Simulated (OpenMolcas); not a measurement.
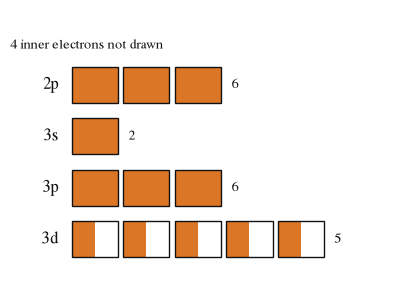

The outer shells of the leading configuration of the lowest level: a box for each of the 2l + 1 orbitals, shaded by the share of the shell that is filled, with the electron count at the right.

**Multiconfigurational calculation for Fe³⁺ (part 1 of 2)**

System: Fe³⁺, among 6 point charges of −2.2 e at 1.88 Å, tetragonal octahedron (D4h), axial distortion 1.08, whose field is part of the energies.
Method: state-averaged CASSCF, active space 5 electrons in the shell 3d, basis ANO-RCC-VDZP, DKH2 scalar Hamiltonian, spin-orbit coupling by RASSI with atomic mean-field integrals (OpenMolcas).

**The input**
```
&GATEWAY
Coord
1

Fe 0.0 0.0 0.0
Basis=ANO-RCC-VDZP
Group=XYZ
NoMove
AngMom=0.0 0.0 0.0
AMFI
XField
3 Angstrom 0
1.880000 0.000000 0.000000 -2.200000
0.000000 1.880000 0.000000 -2.200000
0.000000 0.000000 2.030400 -2.200000
&SEWARD
&RASSCF
FileOrb=start.orb
Symmetry=1
Spin=6
nActEl=5 0 0
Inactive=3 6
Ras2=5 0
CIRoot=1 1 1
SDav=1
CIMx=300
Iter=120 100
PrWF=0.3
OrbListing=Nothing
MaxOrb=0
>>> COPY $Project.JobIph JOB001
&RASSCF
FileOrb=start.orb
Symmetry=1
Spin=4
nActEl=5 0 0
Inactive=3 6
Ras2=5 0
CIRoot=24 24 1
SDav=24
CIMx=300
Iter=120 100
PrWF=0.3
OrbListing=Nothing
MaxOrb=0
>>> COPY $Project.JobIph JOB002
&RASSCF
FileOrb=start.orb
Symmetry=1
Spin=2
nActEl=5 0 0
Inactive=3 6
Ras2=5 0
CIRoot=75 75 1
SDav=75
CIMx=300
Iter=120 100
PrWF=0.3
OrbListing=Nothing
MaxOrb=0
>>> COPY $Project.JobIph JOB003
&RASSI
NrOfJobIphs=3 1 24 75
1
1 2 3 4 5 6 7 8 9 10 11 12 13 14 15 16 17 18 19 20 21 22 23 24
1 2 3 4 5 6 7 8 9 10 11 12 13 14 15 16 17 18 19 20 21 22 23 24 25 26 27
28 29 30 31 32 33 34 35 36 37 38 39 40 41 42 43 44 45 46 47 48 49 50 51
52 53 54 55 56 57 58 59 60 61 62 63 64 65 66 67 68 69 70 71 72 73 74 75
IphNames
JOB001
JOB002
JOB003
EJob
SpinOrbit
DIPRint=1.0
SOCoupling=1000.0
Subsets=2
Property=9
'ANGMOM' 1 'ANGMOM' 2 'ANGMOM' 3 'MLTPL  1' 1 'MLTPL  1' 2 'MLTPL  1' 3
'AMFI' 1 'AMFI' 2 'AMFI' 3
SOProperty=3
'ANGMOM' 1 'ANGMOM' 2 'ANGMOM' 3
```

The file start.orb holds starting orbitals from an earlier step. A driver script formed the levels outside the program, from RASSI's spin-orbit matrix and the active-space energies, averaged over the components of each term or state.

Hardware: 1 thread of Arm Neoverse V1, 24 GiB of memory available, shared host.

Command:
```bash
OMP_NUM_THREADS=1 MOLCAS_MEM=1689 MOLCAS_PROJECT=a pymolcas a.inp > a.log  # once for each step of the input, in one work folder
```

**Output (extracts)**
```
--- SEWARD ---
Basis set label: FE.ANO-RCC...5S4P2D1F.

      Electronic valence basis set:
      ------------------
      Associated Effective Charge  26.000000 au
      Associated Actual Charge     26.000000 au
      Nuclear Model: Point charge

      Shell  nPrim  nBasis  Cartesian Spherical Contaminant
         s      21       5        X
         p      15       4        X
         d      10       2                 X
         f       6       1                 X
                  Relativistic Douglas-Kroll-Hess integrals:
                    - DKH order of Hamiltonian: 2
                    - DKH order of Properties : 0
                  Atomic mean-field integrals
--- RASSCF ---
Wave function specifications:
      -----------------------------

      Number of closed shell electrons          18
      Number of electrons in active shells       5
      Max number of holes in RAS1 space          0
      Max nr of electrons in RAS3 space          0
      Number of inactive orbitals                9
      Number of active orbitals                  5
      Number of secondary orbitals              20
      Spin quantum number                      2.5
      State symmetry                             1
Orbital specifications:
      -----------------------

      Symmetry species                           1   2
                                                ag  au
      Frozen orbitals                            0   0
      Inactive orbitals                          3   6
      Active orbitals                            5   0
      RAS1 orbitals                              0   0
      RAS2 orbitals                              5   0
      RAS3 orbitals                              0   0
      Secondary orbitals                         7  13
      Deleted orbitals                           0   0
      Number of basis functions                 15  19
      Number of CSFs                             1
      Number of root(s) required                 1
      Iter CI   SX   CI       RASSCF       Energy    max ROT     max BLB   max BLB  Level Ln srch  Step   QN
          iter iter root      energy       change     param      element    value   shift minimum  type update
 Nr of preliminary CI iterations:   1
      Total energies have been shifted. Add                -1000.00 au
        1   1    7    1  -280.07727484    0.00E+00   1.75E-01*   8  15 1  3.98E-01*  0.35   0.00    SX    NO
        2   1    7    1  -280.33485354   -2.58E-01* -2.53E-02    6  12 2  2.30E-01*  0.67   0.00    SX    NO
        3   1    7    1  -280.35223548   -1.74E-02*  1.29E-02    8  15 1  2.65E-02*  0.59   0.00    SX    NO
        4   1    6    1  -280.35332691   -1.09E-03*  3.07E-03    6  12 2  1.58E-02*  0.61   0.00    SX    NO
        5   1    6    1  -280.35341594   -8.90E-05*  1.71E-03    8  15 1  2.07E-03*  0.60   0.90    QN   YES
        6   1    6    1  -280.35342467   -8.73E-06*  1.70E-03    6  10 1  5.21E-04*  0.60   1.36    QN   YES
        7   1    5    1  -280.35342604   -1.37E-06* -8.79E-04    6  10 1  2.05E-04*  0.60   1.26    QN   YES
        8   1    5    1  -280.35342628   -2.41E-07* -3.92E-04    8  15 1 -1.20E-04*  0.60   1.45    LS   YES
        9   1    5    1  -280.35342631   -2.54E-08* -5.39E-05    8  15 1 -1.15E-04*  0.60   1.00    QN   YES
       10   1    5    1  -280.35342633   -2.18E-08* -1.62E-05    8  15 1 -2.52E-05   0.60   1.29    QN   YES
       11   1    4    1  -280.35342633   -1.23E-09  -2.77E-06    6   9 1  2.19E-06   0.60   1.02    QN   YES
      Convergence after 11 iterations
       12   1    4    1  -280.35342633   -1.07E-11  -2.77E-06    6   9 1  8.05E-07   0.60   1.02    QN   YES
      Natural orbitals and occupation numbers for root  1
      sym 1:   1.000000   1.000000   1.000000   1.000000   1.000000
::    RASSCF root number  1 Total energy:  -1280.35342633
--- RASSCF ---
Wave function specifications:
      -----------------------------

      Number of closed shell electrons          18
      Number of electrons in active shells       5
      Max number of holes in RAS1 space          0
      Max nr of electrons in RAS3 space          0
      Number of inactive orbitals                9
      Number of active orbitals                  5
      Number of secondary orbitals              20
      Spin quantum number                      1.5
      State symmetry                             1
Orbital specifications:
      -----------------------

      Symmetry species                           1   2
                                                ag  au
      Frozen orbitals                            0   0
      Inactive orbitals                          3   6
      Active orbitals                            5   0
      RAS1 orbitals                              0   0
      RAS2 orbitals                              5   0
      RAS3 orbitals                              0   0
      Secondary orbitals                         7  13
      Deleted orbitals                           0   0
      Number of basis functions                 15  19
      Number of CSFs                            24
      Number of root(s) required                24
      Iter CI   SX   CI       RASSCF       Energy    max ROT     max BLB   max BLB  Level Ln srch  Step   QN
          iter iter root      energy       change     param      element    value   shift minimum  type update
 Nr of preliminary CI iterations:   1
      Total energies have been shifted. Add                -1000.00 au
        1   1    5    0  -280.13697369    0.00E+00  -1.32E-02    8  15 1 -2.39E-02*  0.60   0.00    SX    NO
        2   1    6    0  -280.13842868   -1.45E-03*  2.56E-03    5  11 2 -1.83E-02*  0.57   0.00    SX    NO
        3   1    6    0  -280.13854951   -1.21E-04*  2.34E-03    4  11 1 -1.99E-03*  0.58   0.00    SX    NO
        4   1    6    0  -280.13856287   -1.34E-05*  1.76E-03    6  10 2 -1.52E-03*  0.57   0.00    SX    NO
        5   1    5    0  -280.13856605   -3.19E-06* -4.10E-03    6  10 1  5.72E-04*  0.58   2.02    QN   YES
        6   1    6    0  -280.13856928   -3.23E-06*  2.21E-03    4  12 2  7.92E-04*  0.57   1.35    QN   YES
        7   1    6    0  -280.13857012   -8.40E-07*  1.04E-03    4  12 2  5.07E-04*  0.57   1.47    LS   YES
        8   1    6    0  -280.13857022   -9.54E-08*  1.66E-04    5  11 2  3.75E-04*  0.57   1.00    QN   YES
        9   1    5    0  -280.13857032   -1.03E-07*  6.40E-05    5  11 2  9.94E-05   0.57   1.38    QN   YES
       10   1    4    0  -280.13857033   -8.68E-09  -4.38E-06    6   9 1  3.98E-06   0.57   1.01    QN   YES
      Convergence after 10 iterations
       11   1    4    0  -280.13857033   -3.68E-11  -4.38E-06    6   9 1  1.77E-06   0.57   1.01    QN   YES
      Natural orbitals and occupation numbers for root  1
      sym 1:   1.798957   1.000000   1.000000   1.000000   0.201043
      Natural orbitals and occupation numbers for root  2
      sym 1:   1.035878   1.068303   0.327753   1.667005   0.901061
      Natural orbitals and occupation numbers for root  3
      sym 1:   0.901061   1.667005   1.035878   1.068303   0.327753
::    RASSCF root number  1 Total energy:  -1280.19436199
::    RASSCF root number  2 Total energy:  -1280.19410691
::    RASSCF root number  3 Total energy:  -1280.19410691
::    RASSCF root number  4 Total energy:  -1280.18715264
::    RASSCF root number  5 Total energy:  -1280.18715264
::    RASSCF root number  6 Total energy:  -1280.18491122
::    RASSCF root number  7 Total energy:  -1280.18482413
::    RASSCF root number  8 Total energy:  -1280.18406050
::    RASSCF root number  9 Total energy:  -1280.18279418
::    RASSCF root number 10 Total energy:  -1280.15417920
::    RASSCF root number 11 Total energy:  -1280.15417920
::    RASSCF root number 12 Total energy:  -1280.14602982
::    RASSCF root number 13 Total energy:  -1280.14450004
::    RASSCF root number 14 Total energy:  -1280.14438270
::    RASSCF root number 15 Total energy:  -1280.14293290
::    RASSCF root number 16 Total energy:  -1280.14293290
::    RASSCF root number 17 Total energy:  -1280.14093010
::    RASSCF root number 18 Total energy:  -1280.07111543
::    RASSCF root number 19 Total energy:  -1280.07087564
::    RASSCF root number 20 Total energy:  -1280.07087564
::    RASSCF root number 21 Total energy:  -1280.06861210
::    RASSCF root number 22 Total energy:  -1280.06176400
::    RASSCF root number 23 Total energy:  -1280.05945354
::    RASSCF root number 24 Total energy:  -1280.05945354
--- RASSCF ---
Wave function specifications:
      -----------------------------

      Number of closed shell electrons          18
      Number of electrons in active shells       5
      Max number of holes in RAS1 space          0
      Max nr of electrons in RAS3 space          0
      Number of inactive orbitals                9
      Number of active orbitals                  5
      Number of secondary orbitals              20
      Spin quantum number                      0.5
      State symmetry                             1
Orbital specifications:
      -----------------------

      Symmetry species                           1   2
                                                ag  au
      Frozen orbitals                            0   0
      Inactive orbitals                          3   6
      Active orbitals                            5   0
      RAS1 orbitals                              0   0
      RAS2 orbitals                              5   0
      RAS3 orbitals                              0   0
      Secondary orbitals                         7  13
      Deleted orbitals                           0   0
      Number of basis functions                 15  19
      Number of CSFs                            75
      Number of root(s) required                75
      Iter CI   SX   CI       RASSCF       Energy    max ROT     max BLB   max BLB  Level Ln srch  Step   QN
          iter iter root      energy       change     param      element    value   shift minimum  type update
 Nr of preliminary CI iterations:   1
      Total energies have been shifted. Add                -1000.00 au
        1   1    7    0  -280.01063256    0.00E+00  -7.62E-03    5  12 1 -1.35E-02*  0.57   0.00    SX    NO
        2   1    8    0  -280.01117058   -5.38E-04*  1.93E-03    5  11 2 -1.14E-02*  0.55   0.00    SX    NO
        3   1    7    0  -280.01122440   -5.38E-05*  1.95E-03    5  12 1 -1.12E-03*  0.56   0.00    SX    NO
        4   1    7    0  -280.01123696   -1.26E-05*  1.70E-03    5  11 2 -1.06E-03*  0.55   0.00    SX    NO
        5   1    7    0  -280.01124460   -7.64E-06* -1.30E-02    6  10 1  5.89E-04*  0.55   2.50    QN   YES
        6   1    6    0  -280.01127540   -3.08E-05*  2.89E-03    4  12 2  1.63E-03*  0.55   1.16    QN   YES
        7   1    6    0  -280.01127795   -2.55E-06*  4.73E-04    6  10 2  7.75E-04*  0.55   1.35    QN   YES
        8   1    5    0  -280.01127834   -3.90E-07*  1.09E-04    5  11 2  9.85E-05   0.55   1.10    QN   YES
        9   1    4    0  -280.01127835   -8.38E-09  -2.14E-05    6   9 1  5.09E-06   0.55   1.10    QN   YES
      Convergence after  9 iterations
       10   1    4    0  -280.01127835   -2.39E-10  -2.14E-05    4  12 2 -2.96E-06   0.55   1.10    QN   YES
      Natural orbitals and occupation numbers for root  1
      sym 1:   1.074929   1.649803   0.273959   1.649803   0.351506
      Natural orbitals and occupation numbers for root  2
      sym 1:   1.544838   1.141272   0.497284   1.529058   0.287547
      Natural orbitals and occupation numbers for root  3
      sym 1:   0.497284   1.529058   1.544838   1.141272   0.287547
::    RASSCF root number  1 Total energy:  -1280.12732753
::    RASSCF root number  2 Total energy:  -1280.12484828
::    RASSCF root number  3 Total energy:  -1280.12484828
::    RASSCF root number  4 Total energy:  -1280.12011896
::    RASSCF root number  5 Total energy:  -1280.11895726
::    RASSCF root number  6 Total energy:  -1280.11798632
::    RASSCF root number  7 Total energy:  -1280.11798632
::    RASSCF root number  8 Total energy:  -1280.11713806
::    RASSCF root number  9 Total energy:  -1280.11632551
::    RASSCF root number 10 Total energy:  -1280.11632551
::    RASSCF root number 11 Total energy:  -1280.11492952
::    RASSCF root number 12 Total energy:  -1280.11466369
::    RASSCF root number 13 Total energy:  -1280.11168420
::    RASSCF root number 14 Total energy:  -1280.09507339
::    RASSCF root number 15 Total energy:  -1280.09287124
::    RASSCF root number 16 Total energy:  -1280.09287124
::    RASSCF root number 17 Total energy:  -1280.08638292
::    RASSCF root number 18 Total energy:  -1280.08584568
::    RASSCF root number 19 Total energy:  -1280.07878857
::    RASSCF root number 20 Total energy:  -1280.07878857
::    RASSCF root number 21 Total energy:  -1280.07633269
::    RASSCF root number 22 Total energy:  -1280.07272301
::    RASSCF root number 23 Total energy:  -1280.07272301
::    RASSCF root number 24 Total energy:  -1280.06906959
::    RASSCF root number 25 Total energy:  -1280.06375053
::    RASSCF root number 26 Total energy:  -1280.06285952
::    RASSCF root number 27 Total energy:  -1280.06179429
::    RASSCF root number 28 Total energy:  -1280.06179429
::    RASSCF root number 29 Total energy:  -1280.05980592
::    RASSCF root number 30 Total energy:  -1280.05554021
```

(Continued in part 2.) Outcome of the run: converged.

The OpenMolcas run behind this took 30 s (wall time) on one thread of Arm Neoverse V1. The machine was shared with other jobs, which can slow a run.
